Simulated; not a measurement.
# The substitutional impurity Be_B in BN (F-43m) at charge 0

Aim: the structure, spin and electronic states of Be_B in BN (F-43m) with charge 0. The model is a cell of 64 host atoms with 1 B taken out and 1 Be put in.

Program: an electronic-structure code. Level of theory: plane-wave PAW DFT, PBE; relaxation and single points of a defect supercell. Results are calculated unless marked as measured.

## (1) Set-up

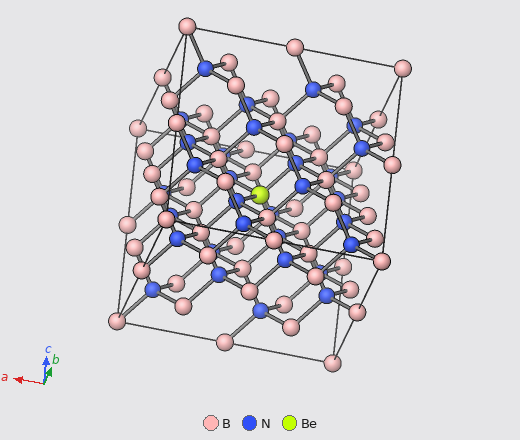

The cell as given, from a free direction (boron pink, nitrogen blue, beryllium green). Bonds to atoms that aren't drawn are left out. Some periodic images of atoms are drawn too.

The cell holds 64 atoms: 31 B, 32 N and 1 Be. Its edges and angles: a = 7.249 Å, b = 7.249 Å, c = 7.249 Å, α = 90.0°, β = 90.0°, γ = 90.0°. It derives from BN (space group F-43m). Nearest the centre at fractional (0.500, 0.500, 0.500): Be57 at 0.00 Å, N53 at 1.57 Å, N46 at 1.57 Å, N8 at 1.57 Å, N31 at 1.57 Å, B59 at 2.56 Å, B42 at 2.56 Å, B27 at 2.56 Å.

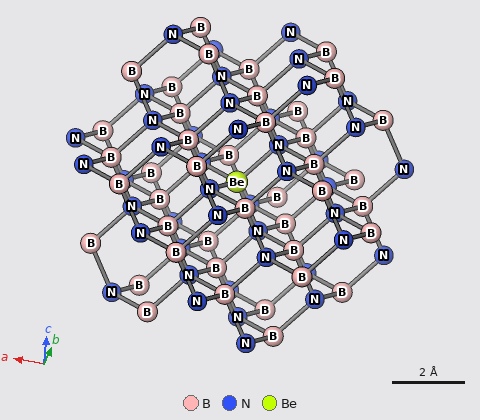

The atoms within 5 Å of the centre.

As a file:

```xyz
64
Lattice="7.2493 0.0000 0.0000 0.0000 0.0000 -7.2493 0.0000 7.2493 0.0000" Properties=species:S:1:pos:R:3 pbc="T T T"
B     0.0000    0.0000    0.0000
B     0.0000    1.8123   -1.8123
B     1.8123    1.8123    0.0000
B     1.8123    0.0000   -1.8123
N     0.9062    2.7185   -0.9062
N     0.9062    0.9062   -2.7185
N     2.7185    0.9062   -0.9062
N     2.7185    2.7185   -2.7185
B     0.0000    3.6247    0.0000
B     0.0000    5.4370   -1.8123
B     1.8123    5.4370    0.0000
B     1.8123    3.6247   -1.8123
N     0.9062    6.3432   -0.9062
N     0.9062    4.5308   -2.7185
N     2.7185    4.5308   -0.9062
N     2.7185    6.3432   -2.7185
B     0.0000    0.0000   -3.6247
B     0.0000    1.8123   -5.4370
B     1.8123    1.8123   -3.6247
B     1.8123    0.0000   -5.4370
N     0.9062    2.7185   -4.5308
N     0.9062    0.9062   -6.3432
N     2.7185    0.9062   -4.5308
N     2.7185    2.7185   -6.3432
B     0.0000    3.6247   -3.6247
B     0.0000    5.4370   -5.4370
B     1.8123    5.4370   -3.6247
B     1.8123    3.6247   -5.4370
N     0.9062    6.3432   -4.5308
N     0.9062    4.5308   -6.3432
N     2.7185    4.5308   -4.5308
N     2.7185    6.3432   -6.3432
B     3.6247    0.0000    0.0000
B     3.6247    1.8123   -1.8123
B     5.4370    1.8123    0.0000
B     5.4370    0.0000   -1.8123
N     4.5308    2.7185   -0.9062
N     4.5308    0.9062   -2.7185
N     6.3432    0.9062   -0.9062
N     6.3432    2.7185   -2.7185
B     3.6247    3.6247    0.0000
B     3.6247    5.4370   -1.8123
B     5.4370    5.4370    0.0000
B     5.4370    3.6247   -1.8123
N     4.5308    6.3432   -0.9062
N     4.5308    4.5308   -2.7185
N     6.3432    4.5308   -0.9062
N     6.3432    6.3432   -2.7185
B     3.6247    0.0000   -3.6247
B     3.6247    1.8123   -5.4370
B     5.4370    1.8123   -3.6247
B     5.4370    0.0000   -5.4370
N     4.5308    2.7185   -4.5308
N     4.5308    0.9062   -6.3432
N     6.3432    0.9062   -4.5308
N     6.3432    2.7185   -6.3432
Be    3.6247    3.6247   -3.6247
B     3.6247    5.4370   -5.4370
B     5.4370    5.4370   -3.6247
B     5.4370    3.6247   -5.4370
N     4.5308    6.3432   -4.5308
N     4.5308    4.5308   -6.3432
N     6.3432    4.5308   -4.5308
N     6.3432    6.3432   -6.3432
```

Known beforehand: the electronic dielectric constant, 4.61, and the static one, 6.97, from a response run on this crystal (DFPT, PBE) at that run's own cell.

The cell's shortest repeat is 7.2 Å.

The total moment is held at 1 μB.

## (2) Geometry, PBE

Random displacements of about 0.05 Å break the site symmetry at the start, so that the relaxation can reach a distorted minimum if there is one. Forces are taken at the zone centre alone. The electron count is odd, so at least one spin is unpaired; this run locks the moment at 1 μB.

q0_M1.relax_smeared/input.yaml reads:

```yaml
crystal:
  lattice:
    - [3.62467489, 0.0, 0.0]
    - [0.0, 0.0, -3.62467489]
    - [0.0, 3.62467489, 0.0]
  atoms:
    - { symbol: B, position: [0.0, 0.0, 0.0] }
    - { symbol: B, position: [0.0, 0.5, 0.5] }
    - { symbol: B, position: [0.5, 0.0, 0.5] }
    - { symbol: B, position: [0.5, 0.5, 0.0] }
    - { symbol: "N", position: [0.25, 0.25, 0.75] }
    - { symbol: "N", position: [0.25, 0.75, 0.25] }
    - { symbol: "N", position: [0.75, 0.25, 0.25] }
    - { symbol: "N", position: [0.75, 0.75, 0.75] }
  supercell: [2, 2, 2]
  defects: [{ substitution: { at: 56, symbol: Be } }]
basis:
  ecutwfc: 420
  xc_grid: 2
hamiltonian:
  xc: pbe
kpoints:
  mp_grid: { grid: [1, 1, 1] }
magnetization:
  spin_polarized: true
  initial_magnetization: 1
  spin_locking: { lock_magnetization: hard }
scf:
  occupations: { method: fermi_dirac, width: 0.01 }
  max_iter: 80
output:
  forces: true
  charged_corrections: { epsilon: 4.61, static_epsilon: 6.97 }
relax:
  f_tol: 0.01
  max_steps: 80
  random_displacement: { amplitude: 0.05, seed: 1764 }
checkpoint:
  write: "../q0_M1.relax_smeared.run"
  compress: false
  write_wavefunctions: true
  write_every: 100000
```

On the command line:

```sh
dft run input.yaml --threads 4 --pin off --max-ram 9420MiB --backend cpu --events-out ev --progress --plain --runs-dir out
```

Numbers of over 12 decimals in the logs are rounded to 6 here.

Output:

```text
[... repeated set-up lines and file paths are left out, and long positions are rounded to six places ...]
Engine: dft, aarch64-unknown-linux-gnu
Pseudopotentials: kind: paw
Pseudopotential: B, paw, valence charge 3, recommended cutoff 420 eV (normal), B.paw
Pseudopotential: N, paw, valence charge 5, recommended cutoff 420 eV (normal), N.paw
Pseudopotential: Be, paw, valence charge 2, recommended cutoff 420 eV (normal), Be.paw
Functional definition: PBE
  parameter kappa = 0.804
  parameter beta = 0.066725
  exchange = pbe_x(kappa = kappa, mu = beta*pi^2/3)
  correlation = pbe_c(beta = beta)
Crystal: 64 atoms, lattice volume = 380.976 Å³
Basis set: ecut = 420 eV, 7441 PW (Γ), exchange–correlation on 100×100×100 points (8 copies of the dense FFT grid, shifted against one another)
Bands: 192, of which v1, the nominal top of the filled ones, is band 128 counted from 1 (127 counted from 0)
Symmetry: 1 space group operations
k-points: 1
Non-local potential: B, projectors of the file, l = 0: 2, l = 1: 2, l = 2: 1
Non-local potential: N, projectors of the file, l = 0: 2, l = 1: 2, l = 2: 1
Non-local potential: Be, projectors of the file, l = 0: 2, l = 1: 2, l = 2: 1
PAW form: soft (Blöchl's): semilocal exchange-correlation on the pseudo side does not see the compensation charge
PAW one-centre angular grid: B, 110 points (default); XC on 64 Gauss nodes
PAW one-centre angular grid: N, 110 points (default); XC on 64 Gauss nodes
PAW one-centre angular grid: Be, 110 points (default); XC on 64 Gauss nodes
Initial density: superposition of atomic densities (chi_scale 0.1, normalization cell, long waves kept (reshape's long-wave potential 0.03 eV rms))
Starting moments: Σ|m| = 1 μB on 64 of 64 sites
Initial wavefunctions: pseudopotential atomic-orbital guess
Functional: x = pbe(κ = 0.804, μ = 0.219515), c = pbe(β = 0.066725)
SCF iter   1: F=—  HF=-17304.686708 eV  |F-HF|=—  |Δ(HF+E_count)|=         —  Δρ=7.50e-2 (↑7.50e-2 ↓7.29e-2)  dr2=7.09e1  dr2_m=2.74e-2  M=1.000 μB ∫|m|=1.002 μB  β_m=0.30  ethr=3.10e-3  ⟨swp⟩=5.0  Hψ=1470  notcnv=0  defer=104
preconditioner: auto → Resta (q_TF=auto, 2.552 Å⁻¹)  ε∞=3.8  [insulator: Δε(μ)=0.117 eV  Ē_g=18.026 eV  σ=0.010 eV  W_gap=0.99  n_scr=92 (ndim 8)  ℏωp=30.4 eV  f_vac=0.000  D(μ)=0.56/eV (n_scr^D=0)  ε∞_Penn≈3.8]
spin=Collinear: Resta preconditioning applied to the charge; magnetization (m = ρ↑ − ρ↓) channel mixes plain (no charge-response kernel on spin).
SCF iter   2: F=—  HF=-17289.315135 eV  |F-HF|=—  |Δ(HF+E_count)|=    1.54e1  Δρ=4.63e-2 (↑4.63e-2 ↓4.51e-2)  dr2=2.55e1  dr2_m=1.39e-2  M=1.000 μB ∫|m|=1.014 μB  β_m=0.51  ethr=3.10e-3  ⟨swp⟩=2.0  Hψ=687  notcnv=0  defer=110
SCF iter   3: F=—  HF=-17281.915311 eV  |F-HF|=—  |Δ(HF+E_count)|=    7.40e0  Δρ=1.44e-2 (↑1.40e-2 ↓1.44e-2)  dr2=1.96e0  dr2_m=1.10e-2  M=1.000 μB ∫|m|=1.053 μB  β_m=0.68  ethr=3.10e-3  ⟨swp⟩=2.0  Hψ=548  notcnv=0  defer=110
SCF iter   4: F=—  HF=-17281.689643 eV  |F-HF|=—  |Δ(HF+E_count)|=   2.26e-1  Δρ=3.59e-3 (↑2.15e-3 ↓3.59e-3)  dr2=8.84e-2  dr2_m=4.97e-3  M=1.000 μB ∫|m|=1.092 μB  β_m=0.65  ethr=7.69e-4  ⟨swp⟩=3.0  Hψ=716  notcnv=0  defer=110
SCF iter   5: F=—  HF=-17281.699474 eV  |F-HF|=—  |Δ(HF+E_count)|=   9.83e-3  Δρ=2.09e-3 (↑9.98e-4 ↓2.09e-3)  dr2=2.03e-2  dr2_m=2.65e-3  M=1.000 μB ∫|m|=1.093 μB  β_m=0.68  ethr=3.47e-5  ⟨swp⟩=2.0  Hψ=504  notcnv=0  defer=110
SCF iter   6: F=—  HF=-17281.706889 eV  |F-HF|=—  |Δ(HF+E_count)|=   7.42e-3  Δρ=5.05e-4 (↑3.83e-4 ↓5.05e-4)  dr2=1.44e-3  dr2_m=1.07e-4  M=1.000 μB ∫|m|=1.096 μB  β_m=0.77  ethr=7.96e-6  ⟨swp⟩=2.0  Hψ=495  notcnv=0  defer=110
SCF iter   7: F=—  HF=-17281.708495 eV  |F-HF|=—  |Δ(HF+E_count)|=   1.61e-3  Δρ=2.13e-4 (↑1.24e-4 ↓2.13e-4)  dr2=2.03e-4  dr2_m=2.88e-5  M=1.000 μB ∫|m|=1.098 μB  β_m=0.72  ethr=5.64e-7  ⟨swp⟩=2.0  Hψ=548  notcnv=0  defer=110
SCF iter   8: F=—  HF=-17281.708604 eV  |F-HF|=—  |Δ(HF+E_count)|=   1.09e-4  Δρ=9.33e-5 (↑2.19e-5 ↓9.33e-5)  dr2=2.55e-5  dr2_m=7.67e-6  M=1.000 μB ∫|m|=1.098 μB  β_m=0.84  ethr=7.95e-8  ⟨swp⟩=2.0  Hψ=530  notcnv=0  defer=110
SCF iter   9: F=—  HF=-17281.708610 eV  |F-HF|=—  |Δ(HF+E_count)|=   5.71e-6  Δρ=2.63e-5 (↑7.29e-6 ↓2.63e-5)  dr2=1.94e-6  dr2_m=6.75e-7  M=1.000 μB ∫|m|=1.098 μB  β_m=0.92  ethr=9.80e-10  ⟨swp⟩=2.0  Hψ=1126  notcnv=0
SCF iter  10: F=—  HF=-17281.708610 eV  |F-HF|=—  |Δ(HF+E_count)|=   1.16e-7  Δρ=9.84e-6 (↑3.74e-6 ↓9.84e-6)  dr2=3.91e-7  dr2_m=8.03e-8  M=1.000 μB ∫|m|=1.099 μB  β_m=0.87  ethr=7.63e-10  ⟨swp⟩=3.5  Hψ=870  notcnv=0
SCF iter  11: F=-17281.708610 eV  HF=-17281.708610 eV  |F-HF|=5.07e-9  |Δ(HF+E_count)|=   4.20e-8  Δρ=1.62e-6 (↑1.23e-6 ↓1.62e-6)  dr2=1.61e-8  dr2_m=1.76e-9  M=1.000 μB ∫|m|=1.099 μB  ethr=1.53e-10  ⟨swp⟩=3.0  Hψ=785  notcnv=0
SCF 1 converged in 11 iterations: F = -17281.708610 eV  dr2 = 1.61e-8
  greatest PAW one-centre occupation: 0.796 electrons in one spin orbital (limit 2), on the N atom at site 45 (counted from 0), in its partial waves of l = 0
relax step   1: F+E_penalty+E_count = -17281.70860982 eV  Δ(F+E_penalty+E_count) = +0.000e0 eV  max|allowed force component| = 4.352e0 eV/Å  Δτ_max = 0.0000 Å  (11 SCF iters, dr2 threshold 2.50e-6 eV, accepted)
[... the SCF cycles and remarks between the steps are left out from here to the last step ...]
relax step   2: F+E_penalty+E_count = -17284.29500150 eV  Δ(F+E_penalty+E_count) = -2.586e0 eV  max|allowed force component| = 1.749e0 eV/Å  Δτ_max = 0.0774 Å  (7 SCF iters, dr2 threshold 1.00e-4 eV, accepted)
relax step   3: F+E_penalty+E_count = -17285.09606660 eV  Δ(F+E_penalty+E_count) = -8.011e-1 eV  max|allowed force component| = 2.430e-1 eV/Å  Δτ_max = 0.0489 Å  (6 SCF iters, dr2 threshold 1.00e-4 eV, accepted)
relax step   4: F+E_penalty+E_count = -17284.67535429 eV  Δ(F+E_penalty+E_count) = +4.207e-1 eV  max|allowed force component| = 1.232e0 eV/Å  Δτ_max = 0.0544 Å  (7 SCF iters, dr2 threshold 3.69e-6 eV, rejected (line search))
relax step   5: F+E_penalty+E_count = -17285.11394742 eV  Δ(F+E_penalty+E_count) = -1.788e-2 eV  max|allowed force component| = 5.762e-2 eV/Å  Δτ_max = 0.0126 Å  (8 SCF iters, accepted)
relax step   6: F+E_penalty+E_count = -17285.11450015 eV  Δ(F+E_penalty+E_count) = -5.527e-4 eV  max|allowed force component| = 1.450e-2 eV/Å  Δτ_max = 0.0034 Å  (6 SCF iters, dr2 threshold 2.07e-7 eV, accepted)
SCF iter   1: F=—  HF=-17285.114610 eV  |F-HF|=—  |Δ(HF+E_count)|=         —  Δρ=1.18e-4 (↑5.67e-5 ↓1.18e-4)  dr2=6.58e-5  dr2_m=8.25e-6  M=1.000 μB ∫|m|=1.122 μB  β_m=0.30  ethr=1.87e-7  ⟨swp⟩=4.0  Hψ=900  notcnv=0  defer=110
SCF iter   2: F=—  HF=-17285.114605 eV  |F-HF|=—  |Δ(HF+E_count)|=   5.80e-6  Δρ=8.02e-5 (↑3.94e-5 ↓8.02e-5)  dr2=2.71e-5  dr2_m=4.15e-6  M=1.000 μB ∫|m|=1.122 μB  β_m=0.58  ethr=2.58e-8  ⟨swp⟩=1.0  Hψ=442  notcnv=0  defer=110
SCF iter   3: F=—  HF=-17285.114599 eV  |F-HF|=—  |Δ(HF+E_count)|=   6.11e-6  Δρ=1.63e-5 (↑7.43e-6 ↓1.63e-5)  dr2=1.01e-6  dr2_m=2.25e-7  M=1.000 μB ∫|m|=1.122 μB  β_m=0.60  ethr=1.06e-8  ⟨swp⟩=2.0  Hψ=461  notcnv=0  defer=110
iter 4 did not close the SCF: its close was put off for a magnetic moment that had not settled (scf_convergence_deferred on its scf_iter line)
SCF iter   4: F=-17285.114598 eV  HF=-17285.114598 eV  |F-HF|=2.20e-9  |Δ(HF+E_count)|=   1.04e-7  Δρ=3.17e-6 (↑2.77e-6 ↓3.17e-6)  dr2=4.32e-8  dr2_m=1.30e-8  M=1.000 μB ∫|m|=1.122 μB  β_m=0.76  ethr=3.92e-11  ⟨swp⟩=2.0  Hψ=1151  notcnv=0
iter 5 did not close the SCF: its close was put off for a magnetic moment that had not settled (scf_convergence_deferred on its scf_iter line)
SCF iter   5: F=-17285.114598 eV  HF=-17285.114598 eV  |F-HF|=3.40e-9  |Δ(HF+E_count)|=   1.06e-8  Δρ=7.56e-7 (↑7.56e-7 ↓7.23e-7)  dr2=5.45e-9  dr2_m=3.53e-10  M=1.000 μB ∫|m|=1.122 μB  β_m=0.71  ethr=1.70e-11  ⟨swp⟩=1.0  Hψ=902  notcnv=0
SCF iter   6: F=-17285.114598 eV  HF=-17285.114598 eV  |F-HF|=2.18e-11  |Δ(HF+E_count)|=  5.64e-10  Δρ=2.39e-7 (↑1.99e-7 ↓2.39e-7)  dr2=2.93e-10  dr2_m=7.30e-11  M=1.000 μB ∫|m|=1.122 μB  ethr=2.14e-12  ⟨swp⟩=1.0  Hψ=915  notcnv=0
SCF 7 converged in 6 iterations: F = -17285.114598 eV  dr2 = 2.93e-10
relax step   7: F+E_penalty+E_count = -17285.11459844 eV  Δ(F+E_penalty+E_count) = -9.830e-5 eV  max|allowed force component| = 6.361e-3 eV/Å  Δτ_max = 0.0010 Å  (6 SCF iters, accepted)
NSCF: frozen V_eff on 1 k-points
the band table was solved once a step of the walk had ended and its energy, with any forces and stress, was formed, with the checks that follow a solve (2007 applications of the Hamiltonian). They found nothing against the state; [...]
SCF converged after 6 iterations
Stability checked in part: among states of this total moment the steps that led to this state did not find it unstable. No probe was made; neither looks for a lower state of another moment (fixed_total_moment; see scf.lower_state_search)
Magnetization: 1.0000 μB (128.0000 up, 127.0000 down)
Absolute magnetization: 1.1254 μB (∫|ρ↑−ρ↓|, with the PAW one-centre terms)
Spin contamination: 0.0004 ħ² per cell (⟨S²⟩ above its minimum at these occupations)
Per-site moments (μB) at R_I (Å): [(0.000219701, 0.646120), (0.000128336, 0.645442), (0.000128787, 0.645424), [... 61 left out ...]
Free energy (F): -17285.114598 eV
Harris-Foulkes:  -17285.114598 eV  (|F-HF|=2.18e-11)
Internal energy: -17285.114589 eV  (E = F + TS)
E sigma→0 (E₀):  -17285.114594 eV
Entropy (-TS):   -0.000010 eV (-0.000 meV/atom)
Fermi energy:    11.218444 (↑ 13.323879, ↓ 11.181306) eV
--- Per-component energies (eV) ---
  E_band       = 818.986925
  E_kinetic    = 5911.653772
  E_local      = -5684.521030  (includes V_loc(G=0)·N_el)
  E_nonlocal   = 1803.764178
  E_hartree    = 1602.004936
  E_xc         = -2975.331247
  E_vxc        = -3698.413337  (∫ρ·V_xc dr)
  E_paw        = -6588.054081  (= ΣΔE_a)
  E_vpaw       = -717.509836  (= ΣTr[D̂ρ^β])
  E_aug_tail   = 0.003283  (compensation charges beyond the density's cutoff)
  E_ewald      = -11354.634400
  E_smearing   = -0.000010  (= −TS)
  E_closure    = -0.000000  (closes the sum)
  Σ components = -17285.114598   (vs F -17285.114598, Δ=0.00e0)
--- Forces (eV/Å), atoms counted from 1 ---
  atom   1  B      0.00073833    -0.00135565     0.00114596
  atom   2  B      0.00033638    -0.00048296    -0.00116568
  [... 5 atoms left out ...]
  atom   8  N     -0.00440820     0.00327354     0.00013684
  [... 3 atoms left out ...]
  atom  12  B     -0.00049757    -0.00315483    -0.00180211
  [... 6 atoms left out ...]
  atom  19  B      0.00084945    -0.00014135     0.00023741
  [... 7 atoms left out ...]
  atom  27  B     -0.00015900    -0.00450999    -0.00048500
  [... 3 atoms left out ...]
  atom  31  N     -0.00344625     0.00330406    -0.00034964
  [... 10 atoms left out ...]
  atom  42  B      0.00014130    -0.00161575    -0.00206802
  [... 3 atoms left out ...]
  atom  46  N      0.00013877     0.00546076     0.00224764
  [... 6 atoms left out ...]
  atom  53  N     -0.00387262     0.00408684     0.00071823
  [... 3 atoms left out ...]
  atom  57  Be     0.00319182    -0.00636092    -0.00226109
  [... 2 atoms left out ...]
  atom  60  B     -0.00010447    -0.00406323    -0.00304125
  [... 4 atoms left out ...]
  max |Σ_I F_I| component: 6.54e-6 eV/Å
--- Band table (eV) ---
  k-point 0 ↑: bands = ["-9.1401", "-7.2547", "-7.2546", "-7.2325", [... 184 left out ...] "23.2591", "23.3306", "23.4487", "23.4495"]
  k-point 0 ↓: bands = ["-9.1115", "-7.2251", "-7.2251", "-7.1947", [... 184 left out ...] "23.2659", "23.3534", "23.4563", "23.4571"]
--- Relaxed structure (7 steps of the walk, 6 accepted, 0 SCFs on fresh bases) ---
  F+E_penalty+E_count = -17285.11459844 eV   max|allowed force component| = 6.361e-3 eV/Å
  atoms:
    - { symbol: B, position: [0.000116, -0.000217, -0.000484] }
    - { symbol: B, position: [-0.000253, 0.249863, 0.249584] }
    [... 5 atoms left out ...]
    - { symbol: N, position: [0.369283, 0.368930, 0.366364] }
    [... 3 atoms left out ...]
    - { symbol: B, position: [0.250368, 0.250013, 0.497555] }
    [... 6 atoms left out ...]
    - { symbol: B, position: [0.250038, 0.497204, 0.249682] }
    [... 7 atoms left out ...]
    - { symbol: B, position: [0.250359, 0.501752, 0.749289] }
    [... 3 atoms left out ...]
    - { symbol: N, position: [0.369276, 0.632909, 0.630346] }
    [... 10 atoms left out ...]
    - { symbol: B, position: [0.502092, 0.250006, 0.749277] }
    [... 3 atoms left out ...]
    - { symbol: N, position: [0.633244, 0.368931, 0.630338] }
    [... 6 atoms left out ...]
    - { symbol: N, position: [0.633610, 0.633258, 0.366009] }
    [... 3 atoms left out ...]
    - { symbol: Be, position: [0.498692, 0.498359, 0.500956] }
    [... 2 atoms left out ...]
    - { symbol: B, position: [0.749668, 0.749310, 0.498148] }
    [... 4 atoms left out ...]
```

Run time: 26 s. Hardware: 4 threads of Arm Neoverse V2, shared host; peak memory 0.75 GiB; 99 s of CPU time.

Step by step:

| step | energy less that of the first step (eV) | largest force component (eV/Å) |
| --- | --- | --- |
| 1 | 0.0000 | 4.3517 |
| 2 | -2.5864 | 1.7488 |
| 3 | -3.3875 | 0.2430 |
| 4 | -2.9667 | 1.2317 |
| 5 | -3.4053 | 0.0576 |
| 6 | -3.4059 | 0.0145 |
| 7 | -3.4060 | 0.0064 |

Relaxation step 4 was tried and not accepted.

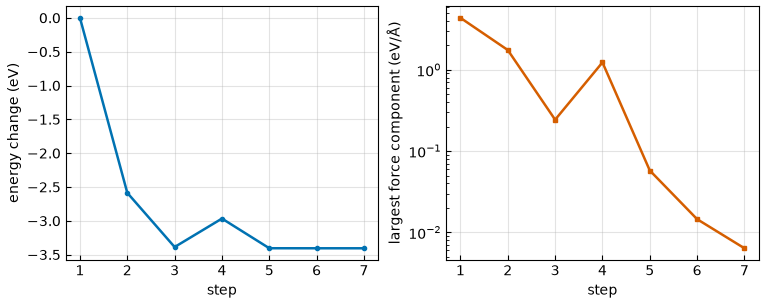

Energy and largest force along the relaxation.

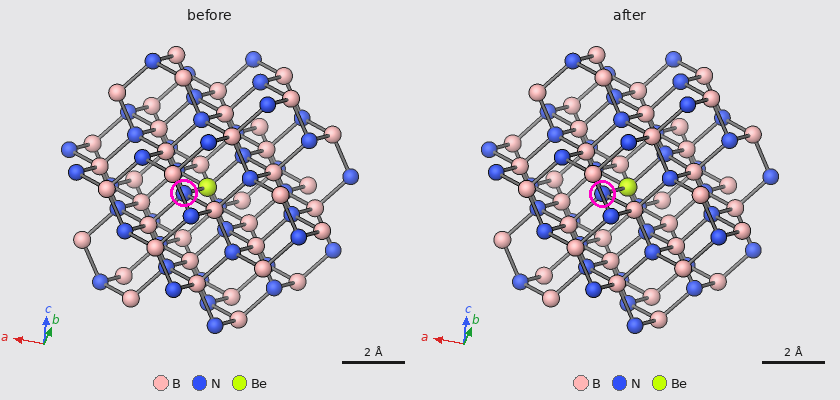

Before and after: the atoms that start within 5 Å of the centre. N53, which moves most, is ringed if it is among them.

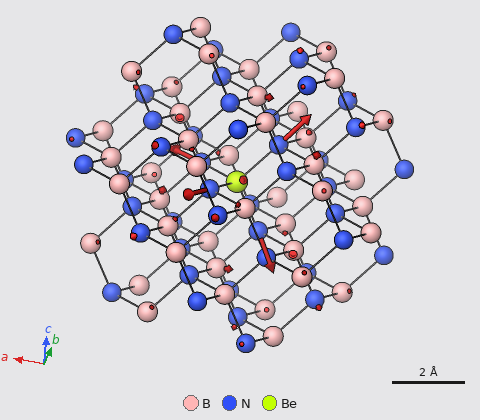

Displacements in the relaxation from the typed sites near the centre, exaggerated, the mean shift taken out; the longest in the cell stands for 0.10 Å.

The atoms that moved most (Å, from the sites as typed, ahead of the random displacement, the mean shift of all atoms taken out):

| atom | dx | dy | dz | length |
| --- | --- | --- | --- | --- |
| N53 | 0.059 | -0.059 | -0.059 | 0.102 |
| N8 | -0.045 | -0.056 | 0.045 | 0.085 |
| N31 | -0.045 | 0.045 | -0.056 | 0.085 |
| N46 | 0.056 | 0.045 | 0.045 | 0.085 |
| Be57 | -0.013 | 0.013 | 0.013 | 0.023 |
| B59 | -0.004 | 0.003 | 0.021 | 0.022 |
| B44 | -0.004 | 0.021 | 0.003 | 0.022 |
| B28 | -0.003 | 0.021 | 0.004 | 0.022 |

The largest force component ends at 0.0064 eV/Å, within the tolerance of 0.01 eV/Å. The energy fell by 3.41 eV, counted from the randomly displaced start.

Neighbours of Be57 at the end:

| atom | distance (Å) |
| --- | --- |
| N31 | 1.647 |
| N46 | 1.647 |
| N8 | 1.647 |
| N53 | 1.694 |
| B27 | 2.546 |
| B12 | 2.546 |
| B42 | 2.546 |
| B59 | 2.562 |
| B58 | 2.562 |
| B28 | 2.563 |
| B44 | 2.563 |
| B34 | 2.563 |
| B19 | 2.563 |
| B60 | 2.573 |
| B50 | 2.573 |
| B51 | 2.573 |

(Part 1 of 2 ends here.)

[Logs are printed without paths, hosts, clocks, repeated set-up lines and the standing remarks that a program may print on its own settings, such as how far it seeks lower states.]

[Hosts, paths, dates, database ids (printed as entryN), source tags and the programs' standing remarks are cut or masked in the printed files.]

[A defect's name tells the site on which it was built; relaxed atoms can leave that site.]

[For some hosts the program warned that the k-mesh of the response run may be too coarse for force constants and the static dielectric constant; such warnings are not shown here.]
